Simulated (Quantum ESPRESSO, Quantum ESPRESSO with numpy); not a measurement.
# Al2O3: band edges, effective masses and transport, part 6 of 6

How do electrons and holes move in Al2O3? Find the band edges, their curvature and the transport coefficients against doping.

Quantum ESPRESSO 7.5; DFT PBEsol, scalar-relativistic, plane waves, GBRV ultrasoft pseudopotentials.

So far. Step 4 (Ground state): At this level the gap is 4.75 eV on the k-mesh of the self-consistent run, which can miss the band edges. Step 6 (Bands along a path): On this path the gap is indirect, 4.75 eV, with the valence top between K and Γ and the conduction bottom at Γ. The least direct gap is 4.95 eV. The relaxed cell has a = 2.865, c = 7.980 Å (conventional setting).

## 9. Effective masses

Central differences along 13 directions give the curvature at each extremum. Two step lengths are used, which the caption names.

Contents of bands.in:

```
 &control
  verbosity = 'high'
    calculation='bands',
    prefix='x',
    outdir='./tmp',
    pseudo_dir='./pseudo',
 /
 &system
  nbnd = 23
    ibrav=0,
    nat=5,
    ntyp=2,
    ecutwfc=45.0,
    ecutrho=270.0,
    occupations='fixed',
 /
 &electrons
  diago_full_acc = .true.
  diago_thr_init = 1.0d-9
    conv_thr=1.0d-12,
    mixing_beta=0.7,
    electron_maxstep=100,
 /
ATOMIC_SPECIES
 Al     26.9815  Al.upf
 O      15.9990  O.upf
CELL_PARAMETERS angstrom
     2.865290099    0.000000000    0.000000000
    -1.432645050    2.481414015    0.000000000
     0.000000000    0.000000000    7.980454192
ATOMIC_POSITIONS crystal
 Al     0.000000000   0.000000000   0.173867226
 Al     0.000000000   0.000000000   0.826132774
 O      0.333333333   0.666666667   0.259101304
 O      0.666666667   0.333333333   0.000000000
 O      0.333333333   0.666666667   0.740898696
K_POINTS crystal
 159
   0.000000000  0.000000000  0.000000000 1
   0.003648201 -0.001824100  0.000000000 1
   0.000000000  0.003159434  0.000000000 1
   0.000000000  0.000000000  0.010161030 1
   0.002579667  0.000944224  0.000000000 1
   0.002579667 -0.003523891  0.000000000 1
   0.002579667 -0.001289834  0.007184933 1
   0.002579667 -0.001289834 -0.007184933 1
      [... 151 more points cut here ...]
```

The run is started by

```console
$ OMP_NUM_THREADS=1 mpirun -n 8 pw.x -nk 8 -in bands.in > bands.out
```

What it wrote:

```text
[banner, memory and clock lines left out]
Program PWSCF v.7.5

     Atomic positions and unit cell read from directory:
     ./tmp/x.save/

     Message from routine setup:
     using ibrav=0 with symmetry is DISCOURAGED, use correct ibrav instead

     G-vector sticks info

     bravais-lattice index     =            0
     lattice parameter (alat)  =       5.4146  a.u.
     unit-cell volume          =     382.9059 (a.u.)^3
     number of atoms/cell      =            5
     number of atomic types    =            2
     number of electrons       =        24.00
     number of Kohn-Sham states=           23
     kinetic-energy cutoff     =      45.0000  Ry
     charge density cutoff     =     270.0000  Ry
     Exchange-correlation= SLA  PW   PSX  PSC
                           (   1   4  10   8   0   0   0)

     celldm(1)=   5.414614  celldm(2)=   0.000000  celldm(3)=   0.000000
     celldm(4)=   0.000000  celldm(5)=   0.000000  celldm(6)=   0.000000

     crystal axes: (cart. coord. in units of alat)
               a(1) = (   1.000000   0.000000   0.000000 )
               a(2) = (  -0.500000   0.866025   0.000000 )
               a(3) = (   0.000000   0.000000   2.785217 )

     reciprocal axes: (cart. coord. in units 2 pi/alat)
               b(1) = (  1.000000  0.577350 -0.000000 )
               b(2) = (  0.000000  1.154701  0.000000 )
               b(3) = (  0.000000 -0.000000  0.359038 )

     PseudoPot. # 1 for Al read from file:
     ./pseudo/Al.upf
     Pseudo is Ultrasoft + core correction, Zval =  3.0
     Using radial grid of  893 points,  3 beta functions with:
                l(1) =   0
                l(2) =   1
                l(3) =   2
     Q(r) pseudized with  8 coefficients,  rinner =    0.900   0.900   0.900
                                                       0.900   0.900

     PseudoPot. # 2 for O  read from file:
     ./pseudo/O.upf
     Pseudo is Ultrasoft + core correction, Zval =  6.0
     Using radial grid of  737 points,  5 beta functions with:
                l(1) =   0
                l(2) =   0
                l(3) =   1
                l(4) =   1
                l(5) =   2
     Q(r) pseudized with  8 coefficients,  rinner =    0.900   0.900   0.900
                                                       0.900   0.900

     atomic species   valence    mass     pseudopotential
     Al                3.00    26.98150     Al( 1.00)
     O                 6.00    15.99900     O ( 1.00)

     12 Sym. Ops. (no inversion) found

   Cartesian axes

     site n.     atom                  positions (alat units)
         1        Al     tau(   1) = (   0.0000000   0.0000000   0.4842579  )
         2        Al     tau(   2) = (   0.0000000   0.0000000   2.3009589  )
         3        O      tau(   3) = (  -0.0000000   0.5773503   0.7216533  )
         4        O      tau(   4) = (   0.5000000   0.2886751   0.0000000  )
         5        O      tau(   5) = (  -0.0000000   0.5773503   2.0635635  )

   Crystallographic axes

     site n.     atom                  positions (cryst. coord.)
         1        Al     tau(   1) = (  0.0000000  0.0000000  0.1738672  )
         2        Al     tau(   2) = (  0.0000000  0.0000000  0.8261328  )
         3        O      tau(   3) = (  0.3333333  0.6666667  0.2591013  )
         4        O      tau(   4) = (  0.6666667  0.3333333  0.0000000  )
         5        O      tau(   5) = (  0.3333333  0.6666667  0.7408987  )

     number of k points=   159
                       cart. coord. in units 2pi/alat
        k(    1) = (   0.0000000   0.0000000   0.0000000), wk =   0.0125786
        k(    2) = (   0.0036482   0.0000000   0.0000000), wk =   0.0125786
        k(    3) = (   0.0000000   0.0036482   0.0000000), wk =   0.0125786
        k(    4) = (   0.0000000   0.0000000   0.0036482), wk =   0.0125786
        k(    5) = (   0.0025797   0.0025797   0.0000000), wk =   0.0125786
        k(    6) = (   0.0025797  -0.0025797   0.0000000), wk =   0.0125786
        [...]

                       cryst. coord.
        k(    1) = (   0.0000000   0.0000000   0.0000000), wk =   0.0125786
        k(    2) = (   0.0036482  -0.0018241   0.0000000), wk =   0.0125786
        k(    3) = (   0.0000000   0.0031594   0.0000000), wk =   0.0125786
        k(    4) = (   0.0000000   0.0000000   0.0101610), wk =   0.0125786
        k(    5) = (   0.0025797   0.0009442   0.0000000), wk =   0.0125786
        k(    6) = (   0.0025797  -0.0035239   0.0000000), wk =   0.0125786
        [...]

     Dense  grid:    28645 G-vectors     FFT dimensions: (  30,  30,  80)

     Smooth grid:    15647 G-vectors     FFT dimensions: (  24,  24,  72)

     Dynamical RAM for                 wfc:       0.69 MB

     Dynamical RAM for     wfc (w. buffer):       0.69 MB

     Dynamical RAM for           str. fact:       0.87 MB

     Dynamical RAM for           local pot:       0.00 MB

     Dynamical RAM for          nlocal pot:       1.70 MB

     Dynamical RAM for                qrad:       1.88 MB

     Dynamical RAM for          rho,v,vnew:       2.96 MB

     Dynamical RAM for           G-vectors:       1.76 MB

     Dynamical RAM for          h,s,v(r/c):       0.10 MB

     Dynamical RAM for          <psi|beta>:       0.02 MB

     Dynamical RAM for                 psi:       1.37 MB

     Dynamical RAM for                hpsi:       1.37 MB

     Dynamical RAM for                spsi:       1.37 MB

     Dynamical RAM for      wfcinit/wfcrot:       1.38 MB

     Dynamical RAM for           addusdens:       6.34 MB

     Check: negative core charge=   -0.000001

     The potential is recalculated from file :
     ./tmp/x.save/charge-density

     Starting wfcs are   20 randomized atomic wfcs +    3 random wfcs

     Band Structure Calculation
     Davidson diagonalization with overlap

     Computing kpt #:     1  of    20 on this pool

     Computing kpt #:     2  of    20 on this pool

     Computing kpt #:     3  of    20 on this pool

     Computing kpt #:     4  of    20 on this pool

     Computing kpt #:     5  of    20 on this pool

     Computing kpt #:     6  of    20 on this pool

     Computing kpt #:     7  of    20 on this pool

     Computing kpt #:     8  of    20 on this pool

     Computing kpt #:     9  of    20 on this pool

     Computing kpt #:    10  of    20 on this pool

     Computing kpt #:    11  of    20 on this pool

     Computing kpt #:    12  of    20 on this pool

     Computing kpt #:    13  of    20 on this pool

     Computing kpt #:    14  of    20 on this pool

     Computing kpt #:    15  of    20 on this pool

     Computing kpt #:    16  of    20 on this pool

     Computing kpt #:    17  of    20 on this pool

     Computing kpt #:    18  of    20 on this pool

     Computing kpt #:    19  of    20 on this pool

     Computing kpt #:    20  of    20 on this pool

     ethr =  1.00E-09,  avg # of iterations = 33.2

     End of band structure calculation

          k = 0.0000 0.0000 0.0000 (  1923 PWs)   bands (ev):

   -15.1740 -14.0299 -12.8437  -1.4777   1.3756   2.1670   2.1670   2.4405
     2.4405   3.0482   3.0482   3.4938   8.4414  11.2496  11.8704  14.1645
    17.3074  18.4394  18.4394  18.6359  18.6359  19.8272  20.5086

          k = 0.0036 0.0000 0.0000 (  1923 PWs)   bands (ev):

   -15.1738 -14.0298 -12.8437  -1.4776   1.3754   2.1667   2.1669   2.4398
     2.4404   3.0477   3.0482   3.4941   8.4421  11.2500  11.8708  14.1647
    17.3070  18.4379  18.4397  18.6350  18.6361  19.8272  20.5085

          k = 0.0000 0.0036 0.0000 (  1923 PWs)   bands (ev):

   -15.1738 -14.0298 -12.8437  -1.4776   1.3754   2.1667   2.1669   2.4398
     2.4404   3.0477   3.0482   3.4941   8.4421  11.2500  11.8708  14.1647
    17.3070  18.4379  18.4397  18.6350  18.6361  19.8272  20.5085

          k = 0.0000 0.0000 0.0036 (  1923 PWs)   bands (ev):

   -15.1740 -14.0299 -12.8437  -1.4778   1.3758   2.1670   2.1670   2.4405
     2.4405   3.0482   3.0482   3.4936   8.4417  11.2493  11.8702  14.1650
    17.3075  18.4394  18.4394  18.6359  18.6359  19.8253  20.5087

     [... levels at further points cut ...]
          k = 0.0211 0.1688-0.0211 (  1943 PWs)   bands (ev):

   -14.9022 -13.8255 -12.7392  -1.3445   0.6884   1.5205   1.5437   1.8991
     2.2720   2.5343   2.9746   3.6806   9.5799  11.9062  12.6133  14.4647
    16.3821  16.8783  17.7453  18.5769  18.9666  19.0310  21.0491

     XML data file, pseudopotentials, collected wavefunctions
```

Wall time 10 s (8 MPI ranks of Arm Neoverse V1, shared host); peak memory 0.09 GiB.

Numbers from this step:

```
gap                             : 4.745 eV
least direct gap at the extrema : 4.948 eV
```

Principal masses from central differences at 0.008 and 0.03 1/Å; none where several bands meet, where no mass tensor could be fitted or where the gap at the point is too small for a parabola; 0.04 and 0.08 1/Å away from Γ, extrapolated to zero step, since the plane-wave count jumps with k; further search points (duplicates, points on the flank of a listed extremum, points without a mass tensor) are left out. Band extrema:

```tsv
band	point	k1	k2	k3	valleys in the zone	degeneracy	E - E_VBM (eV)	direct gap there (eV)	m1 (m_e)	m2 (m_e)	m3 (m_e)	DOS mass of one valley (m_e)	conductivity mass (m_e)	non-parabolicity (1/eV)
conduction	Γ	0	0	0	1	1	4.745	4.948	0.361	0.361	0.833	0.477	0.445	-
valence	(0.1,0.1,0)	0.099	0.0996	0	6	1	0	6.196	1.69	2.13	9.53	3.25	2.57	-
```

Cartesian directions of the cell. Directional masses, by row:

```tsv
band	point	branch from the edge	offset from the edge (eV)	m along 100 (m_e)	m along 010 (m_e)	m along 001 (m_e)	m along 110 (m_e)	m along 101 (m_e)	m along 011 (m_e)	m along 111 (m_e)
conduction	Γ	1	0	0.361	0.361	0.834	0.361	0.504	0.504	0.445
valence	(0.1,0.1,0)	1	0	5.1	2.64	1.69	2.24	2.54	2.06	2.03
```

The refined gap is 4.745 eV, 5 meV under the value on the ground-state mesh, which misses an extremum.

## 10. Transport from the interpolated bands

Boltzmann transport with one relaxation time: doping only moves the chemical potential, and τ drops out of the Seebeck and Hall coefficients.

This step: DFT PBEsol, scalar-relativistic, plane waves, GBRV ultrasoft pseudopotentials (Quantum ESPRESSO with numpy post-processing).

This step gave:

```
hole density-of-states mass at 300 K     : 10.2 m_e, all valleys
electron density-of-states mass at 300 K : 0.487 m_e, all valleys; rough where light
gap used                                 : 4.745 eV
```

Rigid bands, constant relaxation time; rows that the mesh does not resolve are left out; y agrees with x. Transport, by row, the first 40 of 48 rows:

```tsv
T (K)	doping (cm^-3, + holes)	mu - E_VBM (eV)	S x (uV/K)	S z (uV/K)	sigma/tau x (1/(Ω m s))	sigma/tau z (1/(Ω m s))	kappa_e/tau x (W/(m K s))	kappa_e/tau z (W/(m K s))	S² sigma/tau x (W/(m K² s))	S² sigma/tau z (W/(m K² s))	R_H, B along z (cm³/C)	Lorenz number (1e-8 V²/K²)	conductivity mass (m_e)	minority/majority carriers	mean S with tau ~ 1/DOS (uV/K)
300	-1.00e21	5.358	-14.6	0.1	6.08e19	5.81e18	4.41e14	4.25e13	1.30e10	91500	-0.00625	2.42	0.664	8.00e-91	-11.3
300	-3.00e20	5.041	-40.9	-14.6	2.07e19	5.38e18	1.49e14	3.55e13	3.47e10	1.14e9	-0.0208	2.37	0.542	5.60e-85	-14.4
300	-1.00e20	4.895	-70.9	-59.9	7.28e18	2.63e18	5.00e13	1.69e13	3.65e10	9.43e9	-0.0624	2.27	0.492	4.70e-82	-39.8
300	-3.00e19	4.807	-133.7	-126.2	2.24e18	8.88e17	1.41e13	5.22e12	4.01e10	1.41e10	-0.208	2.07	0.472	4.80e-80	-95.3
300	-1.00e19	4.759	-212.5	-205.7	7.54e17	3.07e17	4.44e12	1.70e12	3.40e10	1.30e10	-0.624	1.94	0.466	9.10e-79	-167.8
300	-3.00e18	4.721	-309.8	-303.4	2.27e17	9.32e16	1.30e12	5.00e11	2.18e10	8.58e9	-2.08	1.89	0.463	1.30e-77	-262
300	-1.00e18	4.69	-402.5	-396.2	7.58e16	3.12e16	4.30e11	1.65e11	1.23e10	4.90e9	-6.25	1.87	0.463	1.30e-76	-353.8
300	-1.00e17	4.63	-600.1	-593.8	7.58e15	3.13e15	4.28e10	1.65e10	2.73e9	1.10e9	-62.5	1.86	0.462	1.40e-74	-550.8
300	1.00e17	0.2328	974.8	949.3	7.08e14	1.38e15	3.90e9	5.07e9	6.73e8	1.24e9	8.93	1.54	3.03	1.40e-74	933.3
300	1.00e18	0.1732	776.4	750.9	7.08e15	1.38e16	3.90e10	5.07e10	4.27e9	7.75e9	0.893	1.54	3.03	1.40e-76	734.9
300	3.00e18	0.1448	681.7	656.2	2.12e16	4.12e16	1.17e11	1.52e11	9.87e9	1.78e10	0.298	1.54	3.03	1.50e-77	640.2
300	1.00e19	0.1136	578	552.5	7.08e16	1.38e17	3.90e11	5.07e11	2.37e10	4.20e10	0.0893	1.54	3.03	1.30e-78	536.5
300	3.00e19	0.0849	483.5	457.8	2.12e17	4.12e17	1.17e12	1.52e12	4.96e10	8.63e10	0.0298	1.54	3.03	1.50e-79	441.9
300	1.00e20	0.0529	380.3	354.2	7.08e17	1.37e18	3.94e12	5.09e12	1.02e11	1.71e11	0.009	1.56	3.04	1.30e-80	338.4
300	3.00e20	0.0218	287.4	259.8	2.12e18	4.04e18	1.21e13	1.54e13	1.75e11	2.73e11	0.00307	1.59	3.06	1.30e-81	244.3
300	1.00e21	-0.0187	190.5	158	7.06e18	1.28e19	4.26e13	5.19e13	2.56e11	3.19e11	0.00106	1.7	3.14	8.10e-83	143.5
600	-1.00e21	5.356	-29.2	-0.2	6.05e19	5.80e18	8.47e14	8.41e13	5.17e10	153000	-0.00625	2.34	0.667	2.10e-45	-21.8
600	-3.00e20	5.032	-76.5	-33.7	2.05e19	4.91e18	2.74e14	5.49e13	1.20e11	5.59e9	-0.0208	2.19	0.553	3.80e-42	-40.1
600	-1.00e20	4.879	-131.1	-104	7.16e18	2.37e18	9.20e13	2.37e13	1.23e11	2.56e10	-0.0625	2.07	0.507	2.20e-40	-82.1
600	-3.00e19	4.774	-214.2	-193.6	2.19e18	7.98e17	2.65e13	7.54e12	1.01e11	2.99e10	-0.208	1.94	0.489	5.50e-39	-161.4
600	-1.00e19	4.704	-302.1	-283.2	7.36e17	2.75e17	8.64e12	2.53e12	6.72e10	2.20e10	-0.625	1.89	0.484	6.40e-38	-247.4
600	-3.00e18	4.637	-403.3	-385.1	2.21e17	8.34e16	2.57e12	7.60e11	3.60e10	1.24e10	-2.08	1.87	0.482	7.80e-37	-347.8
600	-1.00e18	4.579	-497.3	-479.2	7.38e16	2.79e16	8.55e11	2.53e11	1.83e10	6.40e9	-6.25	1.86	0.482	7.20e-36	-441.5
600	-1.00e17	4.459	-695.4	-677.4	7.39e15	2.79e15	8.54e10	2.53e10	3.57e9	1.28e9	-62.5	1.86	0.481	7.30e-34	-639.5
600	1.00e17	0.5139	1061	999.9	7.11e14	9.76e14	7.21e9	4.58e9	8.00e8	9.76e8	19.7	1.32	3.53	7.30e-34	1006
600	1.00e18	0.3948	862.4	801.5	7.11e15	9.76e15	7.21e10	4.58e10	5.29e9	6.27e9	1.97	1.32	3.53	7.30e-36	807.3
600	3.00e18	0.338	767.7	706.8	2.13e16	2.93e16	2.16e11	1.37e11	1.26e10	1.46e10	0.657	1.32	3.53	8.10e-37	712.6
600	1.00e19	0.2757	664	603.1	7.11e16	9.75e16	7.21e11	4.58e11	3.13e10	3.55e10	0.197	1.32	3.53	7.30e-38	608.9
600	3.00e19	0.2187	569.4	508.4	2.13e17	2.92e17	2.16e12	1.37e12	6.92e10	7.55e10	0.0659	1.32	3.53	8.10e-39	514.3
600	1.00e20	0.1557	465.9	404.5	7.11e17	9.68e17	7.22e12	4.57e12	1.54e11	1.58e11	0.0199	1.32	3.54	7.20e-40	410.8
600	3.00e20	0.097	371.9	309.6	2.13e18	2.86e18	2.17e13	1.36e13	2.95e11	2.74e11	0.00677	1.33	3.56	7.70e-41	316.9
600	1.00e21	0.0279	270.5	205.1	7.12e18	9.00e18	7.29e13	4.45e13	5.21e11	3.79e11	0.00218	1.37	3.64	6.00e-42	216.2
900	-1.00e21	5.353	-43.7	-2.2	5.99e19	5.77e18	1.20e15	1.20e14	1.15e11	29000000	-0.00627	2.23	0.673	3.80e-30	-32.1
900	-3.00e20	5.017	-106.2	-53.6	2.02e19	4.42e18	3.73e14	6.34e13	2.28e11	1.27e10	-0.0209	2.01	0.566	9.60e-28	-65.9
900	-1.00e20	4.85	-175.9	-134.5	7.01e18	2.06e18	1.26e14	2.52e13	2.17e11	3.72e10	-0.0626	1.92	0.526	2.50e-26	-120.8
900	-3.00e19	4.723	-267.6	-231.8	2.14e18	6.91e17	3.74e13	8.02e12	1.53e11	3.72e10	-0.209	1.85	0.51	4.30e-25	-208.5
900	-1.00e19	4.628	-358.4	-324.4	7.17e17	2.38e17	1.24e13	2.71e12	9.21e10	2.50e10	-0.626	1.83	0.505	4.40e-24	-298.1
900	-3.00e18	4.53	-460.7	-427.3	2.16e17	7.21e16	3.70e12	8.17e11	4.58e10	1.32e10	-2.09	1.82	0.504	5.10e-23	-400
900	-1.00e18	4.444	-555	-521.8	7.19e16	2.41e16	1.23e12	2.73e11	2.22e10	6.57e9	-6.26	1.81	0.503	4.70e-22	-494.1
900	-1.00e17	4.265	-753.3	-720.1	7.19e15	2.42e15	1.23e11	2.73e10	4.08e9	1.25e9	-62.6	1.81	0.503	4.70e-20	-692.3
```

Mean of the diagonal. Seebeck coefficient against p-type doping:

```tsv
p-type doping (cm^-3)	300 K (μV/K)	600 K (μV/K)	900 K (μV/K)
1.0e17	966	1040	1075
1.0e18	768	842	876
3.0e18	673	747	782
1.0e19	570	644	678
3.0e19	475	549	583
1.0e20	372	445	479
3.0e20	278	351	385
1.0e21	180	249	281
```

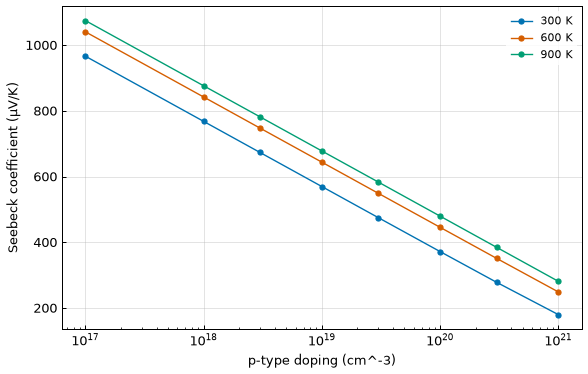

Seebeck coefficient against p-type doping.

The density of states has structure finer than the step of the table below, so its rows give means over 0.5 eV, whole bins alone (the curve runs from -1.5 to 6.22 eV). Peaks (eV: height): -1.10: 4.80, -0.86: 6.57, -0.18: 4.90.

Table of density of states by energy, zero at the valence-band maximum; means over each step:

```tsv
energy (eV)	density of states (states/eV/cell)
-1.0	4.21
-0.5	3.96
0.0	1.73
0.5	0
1.0	0
1.5	0
2.0	0
2.5	0
3.0	0
3.5	0
4.0	0
4.5	4.5e-4
5.0	0.0843
5.5	0.146
```

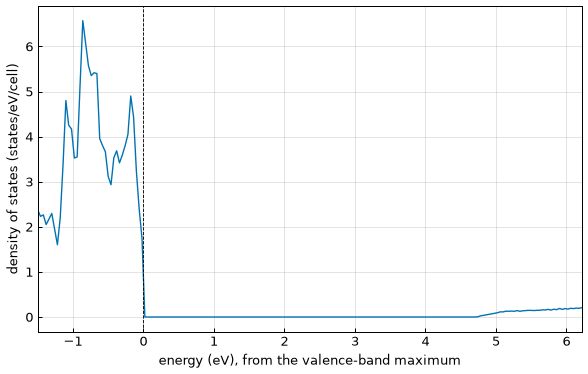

Density of states against energy.

Settings: bands on 24×24×6 points, 1573 star functions (5 a point), sums on 135×135×42; no shift of the gap.

The thermal density-of-states mass of electrons, 0.49 mₑ, agrees with 0.48 mₑ from the curvature and the valley count.

## 11. What came out

* gap: 4.745 eV, indirect
* valence-band maximum: k = (0.1, 0.1, 0)
* conduction-band minimum: Γ
* electron masses (mₑ): 0.361, 0.361, 0.833
* hole masses (mₑ): 1.69, 2.13, 9.53
* hole valleys: 6
* Seebeck coefficient at 300 K, n-type 1e19 cm⁻³ (x, y, z): -212, -212, -206 µV/K
* Seebeck coefficient at 300 K, p-type 1e19 cm⁻³ (x, y, z): 578, 578, 552 µV/K

**Reading.** Al2O3 has an indirect gap of 4.74 eV at this level, from k = (0.1, 0.1, 0) to Γ, with conductivity masses of 0.45 mₑ (from the curvature) for electrons and 2.6 mₑ for holes. The conduction valley is anisotropic: its heaviest mass is 2.3 times its lightest. At 1e20 cm⁻³ and 300 K the power factor over τ is larger for holes, by a factor of 4.5; equal relaxation times are assumed, which favours heavy bands. Between 1e17 and 1e18 cm⁻³ the Seebeck coefficient of holes falls by 198 µV/K, the (k/e) ln 10 = 198 µV/K a decade of a non-degenerate gas. At 300 K and 1e18 cm⁻³ the holes give a Lorenz number of 1.54e-8 V²/K², against 1.86e-8 for one parabolic band: bands that are flat along one direction or narrow against kT pull it down (1.49e-8 in two dimensions). Semilocal functionals usually give gaps that are too small, and light masses that are too light along with them.

[Launcher and loader lines and one remark on files are left out of these logs.]

[Logs are printed without paths, hosts, clocks, repeated set-up lines and the standing remarks that a program may print on its own settings, such as how far it seeks lower states.]

[Hosts, paths, dates, database ids (printed as entryN), source tags and the programs' standing remarks are cut or masked in the printed files.]
